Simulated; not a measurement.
**Single-point calculation of Ti**

- system: Ti (slab, 10 atoms in the cell)
- method: DFT, PBEsol, plane waves, PAW, no spin polarisation

The structure derives from an entry of the Crystallography Open Database. Figures and captions count atoms from 1; the log counts them from 0 in places.

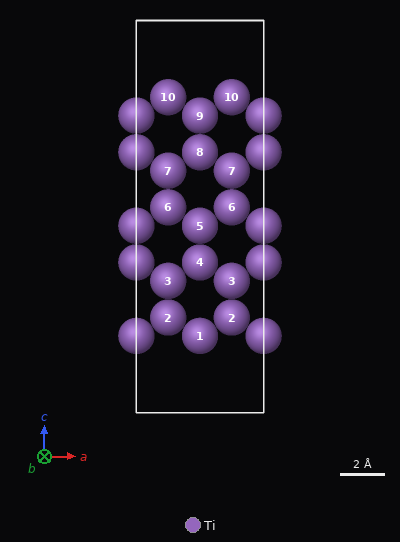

**Figure 1.** The structure as given in the input (spheres-only view of the 2 × 1 repeat of the cell, with the vacuum cut short, along the b axis; atoms are numbered from 1 in the order of the input).

**The input**
```yaml
crystal:
  lattice:
    - [2.9004352002, 0.0, 0.0]
    - [0.0, 4.5909904468, 0.0]
    - [0.0, 0.0, 25.8846857833]
  atoms:
    - { symbol: Ti, position: [0.0, 0.75, 0.2897466117] }
    - { symbol: Ti, position: [0.5, 0.25, 0.3220932868] }
    - { symbol: Ti, position: [0.5, 0.75, 0.3867866371] }
    - { symbol: Ti, position: [0.0, 0.25, 0.4191333122] }
    - { symbol: Ti, position: [0.0, 0.75, 0.4838266624] }
    - { symbol: Ti, position: [0.5, 0.25, 0.5161733376] }
    - { symbol: Ti, position: [0.5, 0.75, 0.5808666878] }
    - { symbol: Ti, position: [0.0, 0.25, 0.6132133629] }
    - { symbol: Ti, position: [0.0, 0.75, 0.6779067132] }
    - { symbol: Ti, position: [0.5, 0.25, 0.7102533883] }
kpoints:
  mp_grid: { grid: [12, 8, 1] }
hamiltonian:
  xc: pbesol
scf:
  occupations: { method: gaussian, width: 0.1 }
output:
  forces: true
  eigenvalues: true
  stress: true
efield:
  axis: 3
  dipole_correction: true
  ramp_width: 0.04
accuracy: high
```

Run on 1 thread of Intel Xeon @ 2.50GHz (Skylake/Cascade Lake), 32 GiB of memory available, shared host.

Launched with:
```bash
dft run input.yaml --threads 1 --pin off --max-ram 2560MiB --backend cpu --events-out ev --progress --plain --runs-dir out
```

**The program's output**
```
Engine: dft, x86_64-unknown-linux-gnu
Pseudopotentials: kind: paw
Pseudopotential: Ti, paw, valence charge 12, recommended cutoff 420 eV (normal), Ti.paw
Functional definition: PBEsol
  exchange = pbesol_x
  correlation = pbesol_c
Crystal: 10 atoms, lattice volume = 344.677 Å³
Basis set: ecut = 420 eV, 6677 PW (Γ), exchange–correlation on 48×72×400 points (8 copies of the dense FFT grid, shifted against one another)
Bands: 72, of which v1, the nominal top of the filled ones, is band 60 counted from 1 (59 counted from 0)
Symmetry: 4 space group operations
k-points: 35 of 96
Non-local potential: Ti, projectors of the file, l = 0: 3, l = 1: 2, l = 2: 3, l = 3: 1
PAW form: soft (Blöchl's): semilocal exchange-correlation on the pseudo side does not see the compensation charge
PAW frozen core: Ti, regenerated for the run's functional, and the local potential with it (the file was generated under x = pbe(κ = 0.804, μ = 0.2195149727645171), c = pbe(β = 0.06672455060314922))
PAW one-centre angular grid: Ti, 590 points (default); XC on 64 Gauss nodes
Initial density: superposition of atomic densities (neutral atoms: chi_scale 0, normalization atom), corrected by the library's trained network
Initial wavefunctions: pseudopotential atomic-orbital guess
Functional: x = pbesol(κ = 0.804, μ = 0.12345679012345678), c = pbesol(β = 0.046)
SCF iter   1: F=—  HF=-24735.272371 eV  |F-HF|=—  |Δ(HF+E_count)|=         —  Δρ=6.94e-3  dr2=1.57e-1  ethr=1.77e-3  p=0.000 e·Å  D=1.18e-13 V/Å  ΔV_dip=-0.00 eV  dr2_dipole=7.51e-9  V_vac-E_F(+/−)=3.85/3.85 eV  ⟨swp⟩=9.7  Hψ=11601  notcnv=0
efield: sawtooth ramp at fractional position 0.9800 (placed from the atoms, in the widest stretch of the axis that holds none; the zero of the levels goes with the place), width 0.0400; the density the first Hamiltonian is built on has a dipole p = 0.000 e·Å; the dipole correction subtracts the counter field D = 1.18e-13 V/Å, which shifts the + side's vacuum level by -0.00 eV against the − side's; the planar-averaged density in the ramp window peaks in size at 7.5e-5 e/Å³
preconditioner: auto → LDOS  [metal: Δε(μ)=0.008 eV  Ē_g=2.245 eV  σ=0.100 eV  W_gap=0.04  n_scr=62 (ndim 8)  ℏωp=12.6 eV  f_vac=0.447  D(μ)=16.26/eV (n_scr^D=162)  β→1.0]
SCF iter   2: F=—  HF=-24735.262489 eV  |F-HF|=—  |Δ(HF+E_count)|=   9.88e-3  Δρ=4.23e-3  dr2=5.89e-2  ethr=1.31e-4  p=-0.000 e·Å  D=-2.59e-6 V/Å  ΔV_dip=0.00 eV  dr2_dipole=8.84e-8  V_vac-E_F(+/−)=3.90/3.90 eV  ⟨swp⟩=3.0  Hψ=5988  notcnv=0  defer=75
SCF iter   3: F=—  HF=-24735.251010 eV  |F-HF|=—  |Δ(HF+E_count)|=   1.15e-2  Δρ=8.52e-4  dr2=4.68e-3  ethr=4.91e-5  p=-0.000 e·Å  D=-2.57e-6 V/Å  ΔV_dip=0.00 eV  dr2_dipole=1.04e-8  V_vac-E_F(+/−)=3.89/3.89 eV  ⟨swp⟩=3.2  Hψ=5374  notcnv=0  defer=75
SCF iter   4: F=—  HF=-24735.250945 eV  |F-HF|=—  |Δ(HF+E_count)|=   6.45e-5  Δρ=2.47e-4  dr2=3.44e-4  ethr=3.90e-6  p=-0.000 e·Å  D=-1.08e-6 V/Å  ΔV_dip=0.00 eV  dr2_dipole=2.48e-10  V_vac-E_F(+/−)=3.88/3.88 eV  ⟨swp⟩=2.0  Hψ=3101  notcnv=0  defer=75
SCF iter   5: F=—  HF=-24735.250971 eV  |F-HF|=—  |Δ(HF+E_count)|=   2.61e-5  Δρ=9.66e-5  dr2=8.61e-5  ethr=2.86e-7  p=-0.000 e·Å  D=-3.74e-7 V/Å  ΔV_dip=0.00 eV  dr2_dipole=4.98e-14  V_vac-E_F(+/−)=3.88/3.88 eV  ⟨swp⟩=3.0  Hψ=4181  notcnv=0  defer=75
SCF iter   6: F=—  HF=-24735.250991 eV  |F-HF|=—  |Δ(HF+E_count)|=   1.99e-5  Δρ=5.24e-5  dr2=2.54e-5  ethr=7.18e-8  p=-0.000 e·Å  D=-1.32e-7 V/Å  ΔV_dip=0.00 eV  dr2_dipole=1.13e-13  V_vac-E_F(+/−)=3.87/3.87 eV  ⟨swp⟩=2.1  Hψ=3284  notcnv=0  defer=75
SCF iter   7: F=—  HF=-24735.250992 eV  |F-HF|=—  |Δ(HF+E_count)|=   1.25e-6  Δρ=2.22e-5  dr2=2.49e-6  ethr=2.11e-8  p=0.000 e·Å  D=5.27e-9 V/Å  ΔV_dip=-0.00 eV  dr2_dipole=3.39e-12  V_vac-E_F(+/−)=3.86/3.86 eV  ⟨swp⟩=2.5  Hψ=3783  notcnv=0  defer=75
SCF iter   8: F=—  HF=-24735.250992 eV  |F-HF|=—  |Δ(HF+E_count)|=   4.13e-8  Δρ=4.60e-6  dr2=1.08e-7  ethr=2.07e-9  p=0.000 e·Å  D=3.47e-8 V/Å  ΔV_dip=-0.00 eV  dr2_dipole=4.84e-13  V_vac-E_F(+/−)=3.86/3.86 eV  ⟨swp⟩=3.1  Hψ=4964  notcnv=0  defer=75
iter 9 met the thresholds in force, and the SCF goes on for the forces or the stress (scf.convergence.dr2_threshold)
SCF iter   9: F=-24735.250992 eV  HF=-24735.250992 eV  |F-HF|=3.72e-8  |Δ(HF+E_count)|=   1.67e-7  Δρ=2.92e-6  dr2=5.80e-8  ethr=8.33e-11  p=0.000 e·Å  D=2.82e-8 V/Å  ΔV_dip=-0.00 eV  dr2_dipole=4.22e-15  V_vac-E_F(+/−)=3.86/3.86 eV  ⟨swp⟩=14.6  Hψ=10437  notcnv=0
SCF iter  10: F=—  HF=-24735.250992 eV  |F-HF|=—  |Δ(HF+E_count)|=   6.83e-9  Δρ=9.41e-7  dr2=8.10e-9  ethr=4.83e-11  p=0.000 e·Å  D=1.80e-8 V/Å  ΔV_dip=-0.00 eV  dr2_dipole=6.34e-15  V_vac-E_F(+/−)=3.86/3.86 eV  ⟨swp⟩=2.3  Hψ=2948  notcnv=0
SCF iter  11: F=—  HF=-24735.250992 eV  |F-HF|=—  |Δ(HF+E_count)|=  9.46e-10  Δρ=3.14e-7  dr2=5.19e-10  ethr=6.75e-12  p=0.000 e·Å  D=6.04e-9 V/Å  ΔV_dip=-0.00 eV  dr2_dipole=2.83e-15  V_vac-E_F(+/−)=3.86/3.86 eV  ⟨swp⟩=2.1  Hψ=2856  notcnv=0
SCF iter  12: F=-24735.250992 eV  HF=-24735.250992 eV  |F-HF|=2.22e-10  |Δ(HF+E_count)|=  1.13e-10  Δρ=1.29e-7  dr2=6.38e-11  ethr=1.00e-12  p=0.000 e·Å  D=3.56e-9 V/Å  ΔV_dip=-0.00 eV  dr2_dipole=2.31e-15  V_vac-E_F(+/−)=3.86/3.86 eV  ⟨swp⟩=5.5  Hψ=8677  notcnv=0
SCF 1 converged in 12 iterations: F = -24735.250992 eV  dr2 = 6.38e-11
  greatest PAW one-centre occupation: 0.999 electrons in one spin orbital (limit 2), on the Ti atom at site 3 (counted from 0), in its partial waves of l = 0
```

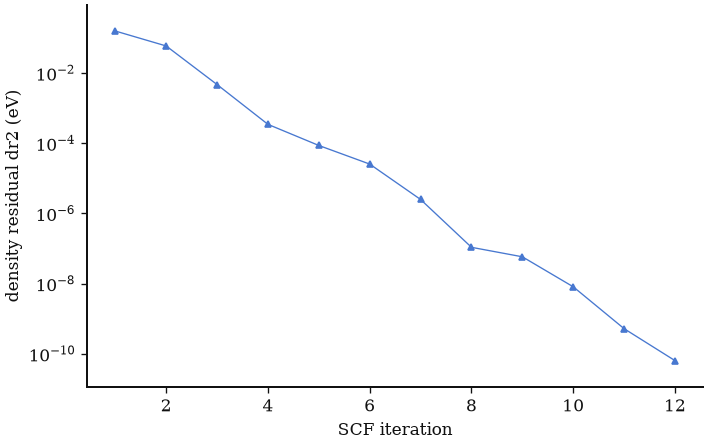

**Figure 2.** Convergence of the self-consistent field: density residual dr2 against the SCF iteration. The residual falls at every step.

```
SCF converged after 12 iterations
Free energy (F): -24735.250992 eV
Harris-Foulkes:  -24735.250992 eV  (|F-HF|=2.22e-10)
Internal energy: -24735.167548 eV  (E = F + TS)
E sigma→0 (E₀):  -24735.209270 eV
Entropy (-TS):   -0.083444 eV (-8.344 meV/atom)
Fermi energy:    4.853868 eV
Dipole field:    D = -0.000000 V/Å  (p = -0.000000 e·Å, saw-weighted, corrected)
Work function:   Φ+ = 3.8619 eV   Φ− = 3.8619 eV
Levels:          The Fermi level and band energies are counted from a zero that moves with the ramp; work functions are not
--- Per-component energies (eV) ---
  E_band       = -2583.599264
  E_kinetic    = 2722.672668
  E_local      = -121649.373544  (includes V_loc(G=0)·N_el)
  E_nonlocal   = 97.866009
  E_hartree    = 59581.723825
  E_xc         = -963.518845
  E_vxc        = -1210.408320  (∫ρ·V_xc dr)
  E_paw        = -10226.568275  (= ΣΔE_a)
  E_vpaw       = -1707.804307  (= ΣTr[D̂ρ^β])
  E_aug_tail   = 0.001081  (compensation charges beyond the density's cutoff)
  E_efield     = 0.000000  (sawtooth field / dipole correction)
  E_vefield    = 0.000000  (∫n·V_field dr)
  E_ewald      = 45700.635689
  E_core_change = 1.393843  (= ΣΔE_core)
  E_smearing   = -0.083444  (= −TS)
  E_closure    = 0.000000  (closes the sum)
  Σ components = -24735.250992   (vs F -24735.250992, Δ=0.00e0)
--- Forces (eV/Å), atoms counted from 1 ---
  atom   1  Ti     0.00000000     0.00000000     0.27151138
  atom   2  Ti     0.00000000     0.00000000     0.10646218
  atom   3  Ti    -0.00000000     0.00000000    -0.25727125
  atom   4  Ti    -0.00000000     0.00000000    -0.02140907
  atom   5  Ti    -0.00000000     0.00000000    -0.01338067
  atom   6  Ti     0.00000000     0.00000000     0.01338066
  atom   7  Ti     0.00000000     0.00000000     0.02140904
  atom   8  Ti     0.00000000     0.00000000     0.25727122
  atom   9  Ti    -0.00000000     0.00000000    -0.10646220
  atom  10  Ti    -0.00000000     0.00000000    -0.27151137
  max |Σ_I F_I| component: 8.14e-8 eV/Å
--- Stress (GPa, compression-positive) ---
       -2.025066      -0.000000      -0.000000
       -0.000000      -1.880593      -0.000000
       -0.000000      -0.000000      -1.081434
  P = ⅓ Tr σ = -1.6624 GPa (-16.624 kbar)
--- Band table (eV; the first three rows and the last of 35) ---
  k-point 0: bands = ["-51.8772", "-51.8772", "-51.6738", "-51.6460", "-51.5832", "-51.5591", "-51.5462", "-51.5253", "-51.5171", "-51.4810", "-28.4496", "-28.4481", "-28.4470", "-28.4253", "-28.3486", "-28.2703", "-28.1932", "-28.1489", "-28.0736", "-28.0371", "-27.9697", "-27.9691", "-27.9317", "-27.8853", "-27.8507", "-27.8477", "-27.8139", "-27.8105", "-27.7776", "-27.7657", "-27.7539", "-27.7510", "-27.7284", "-27.7226", "-27.6882", "-27.6617", "-27.6445", "-27.6392", "-27.6349", "-27.5990", "-1.1932", "-0.5557", "0.3583", "1.3359", "2.1124", "2.2517", "2.6788", "2.7145", "2.9871", "3.0331", "3.0923", "3.4442", "4.1074", "4.2388", "4.2691", "4.3184", "4.6957", "4.9586", "4.9680", "5.1128", "5.3757", "5.4239", "5.5458", "5.5473", "5.6828", "5.7248", "5.7540", "5.7790", "5.8217", "5.9128", "5.9470", "5.9875"]
  k-point 1: bands = ["-51.8757", "-51.8756", "-51.6684", "-51.6418", "-51.5816", "-51.5604", "-51.5466", "-51.5304", "-51.5213", "-51.4847", "-28.4645", "-28.4627", "-28.4132", "-28.3933", "-28.3286", "-28.2706", "-28.2458", "-28.0989", "-28.0810", "-28.0215", "-27.9648", "-27.9642", "-27.9629", "-27.8762", "-27.8494", "-27.8447", "-27.8075", "-27.8046", "-27.7877", "-27.7687", "-27.7533", "-27.7529", "-27.7266", "-27.7191", "-27.7142", "-27.6686", "-27.6562", "-27.6451", "-27.6404", "-27.6040", "-1.0587", "-0.4297", "0.4659", "1.4021", "2.0674", "2.1992", "2.6718", "2.7049", "2.9216", "3.0555", "3.2773", "3.4536", "3.9813", "4.1054", "4.2049", "4.3587", "4.7437", "4.7506", "5.0323", "5.1576", "5.3971", "5.4606", "5.5438", "5.6135", "5.6347", "5.6956", "5.7243", "5.7561", "5.8342", "5.8441", "5.8961", "5.9119"]
  k-point 2: bands = ["-51.8720", "-51.8719", "-51.6530", "-51.6301", "-51.5781", "-51.5637", "-51.5474", "-51.5446", "-51.5317", "-51.4947", "-28.4788", "-28.4777", "-28.3391", "-28.3271", "-28.2912", "-28.2761", "-28.2657", "-28.1624", "-28.0496", "-27.9789", "-27.9684", "-27.9517", "-27.9513", "-27.8845", "-27.8562", "-27.8290", "-27.8230", "-27.8036", "-27.7904", "-27.7764", "-27.7730", "-27.7544", "-27.7479", "-27.7358", "-27.7077", "-27.6889", "-27.6880", "-27.6614", "-27.6456", "-27.6181", "-0.6680", "-0.0636", "0.7765", "1.5921", "1.9627", "2.0262", "2.4493", "2.7048", "2.8445", "2.8602", "3.5637", "3.6313", "3.8511", "3.9230", "4.1937", "4.4099", "4.4832", "4.8427", "5.0685", "5.1956", "5.3229", "5.3451", "5.3875", "5.4081", "5.5766", "5.5906", "5.5925", "5.7084", "5.7940", "5.8318", "5.8371", "5.8468"]
  k-point 34: bands = ["-51.8225", "-51.8225", "-51.5399", "-51.5399", "-51.5384", "-51.5384", "-51.5298", "-51.5298", "-51.4986", "-51.4986", "-28.4129", "-28.4129", "-28.4099", "-28.4099", "-28.3708", "-28.3708", "-28.3148", "-28.3148", "-28.2713", "-28.2713", "-28.2434", "-28.2434", "-27.9851", "-27.9851", "-27.9269", "-27.9269", "-27.8979", "-27.8979", "-27.8415", "-27.8415", "-27.8244", "-27.8244", "-27.7924", "-27.7924", "-27.7826", "-27.7826", "-27.7555", "-27.7555", "-27.7422", "-27.7422", "2.3133", "2.3133", "2.3515", "2.3515", "2.6069", "2.6069", "2.7503", "2.7503", "3.1388", "3.1388", "3.9960", "3.9960", "4.0695", "4.0695", "4.1259", "4.1259", "4.2579", "4.2579", "4.4808", "4.4808", "4.9953", "4.9953", "5.1227", "5.1227", "5.5292", "5.5292", "5.6249", "5.6249", "6.1167", "6.1167", "6.3926", "6.3926"]
```

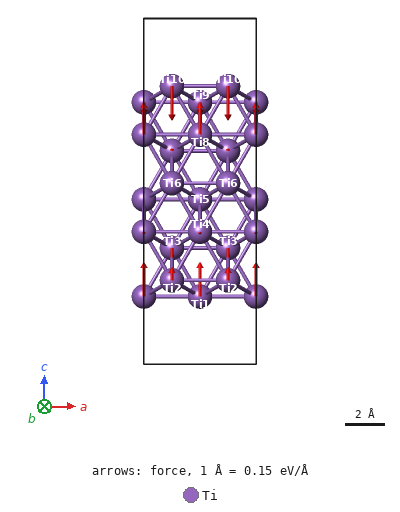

**Figure 3.** Forces on the atoms as red arrows (ball-and-stick view of the 2 × 1 repeat of the cell, with the vacuum cut short, along the b axis; atoms are numbered from 1 in the order of the input); the smallest are left out. The largest act on Ti1, Ti10 (0.27 eV/Å); Ti3, Ti8 (0.26 eV/Å); Ti2, Ti9 (0.11 eV/Å). The geometry is not a stationary point of this energy.

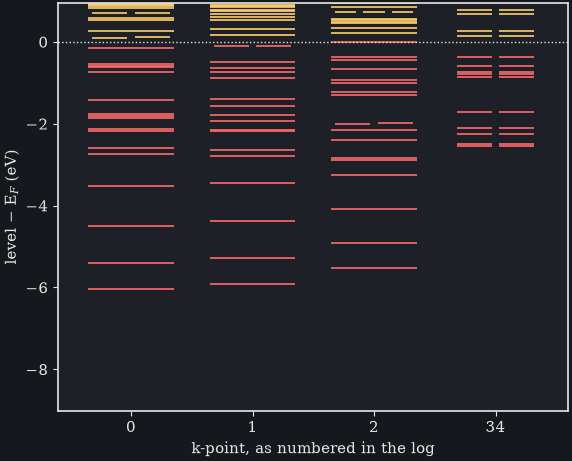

**Figure 4.** Kohn–Sham levels near the Fermi level (dotted) at the few k-points that the log prints; levels within 0.02 eV of each other stand side by side. The system is metallic on the full mesh.

**Summary**

```tsv
quantity	value
outcome	converged
electrons treated	120
free energy	−24735.2510 eV
Fermi energy	4.854 eV
gap on the k-point mesh	none (metallic)
largest force (length of the vector)	0.272 eV/Å
wall time	1.7 min
peak memory	0.94 GiB
```

**Notes**

Settings chosen away from the usual ones: accuracy set to high; basis.ecutwfc removed.
